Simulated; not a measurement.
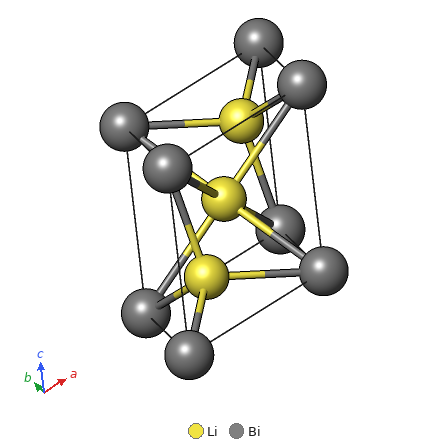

System: Li₃Bi, space group Fm-3m (No. 225). The picture shows the cell.

The given structure:
```xyz
4
Lattice="0.0000 3.3507 3.3507 3.3507 0.0000 3.3507 3.3507 3.3507 0.0000" Properties=species:S:1:pos:R:3 pbc="T T T"
Li    5.0260    5.0260    5.0260
Li    3.3507    3.3507    3.3507
Li    1.6753    1.6753    1.6753
Bi    0.0000    0.0000    0.0000
```

Computed with an electronic-structure code: Born effective charges by linear response at the zone centre, in units of the proton charge, Cartesian axes of the given cell; DFT, PBE, plane waves, PAW. Level: PBE, no spin polarisation.

periodic directions 3; potentials PAW; wave cutoff 420 eV; k mesh 6×6×6.

Predict the mean Born effective charge of each atom. The cases: Li 1; Li 2; Li 3; Bi.

The largest in size is that of Bi, −2.99 e, and the charges add up to 0.00 e. The charges are isotropic.

```tsv
atom	mean Born effective charge (e)
Li 1	0.710
Li 2	1.571
Li 3	0.710
Bi	-2.991
```

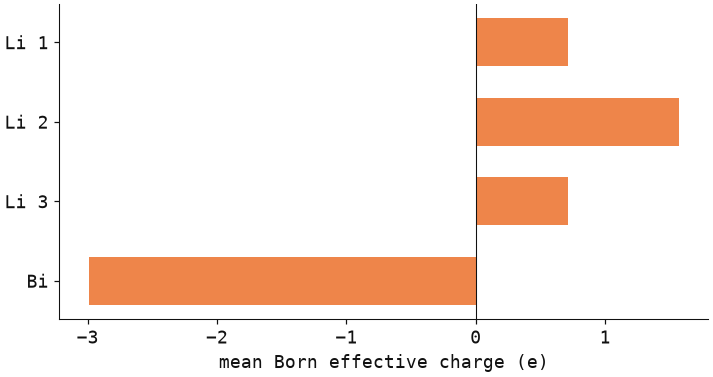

Time and hardware: the run behind this (4 atoms in its input) took 19 s on 2 threads of AMD EPYC 7R13 (Zen 3), with a peak memory of 0.66 GiB. The host was shared with other jobs. The program was a development build.
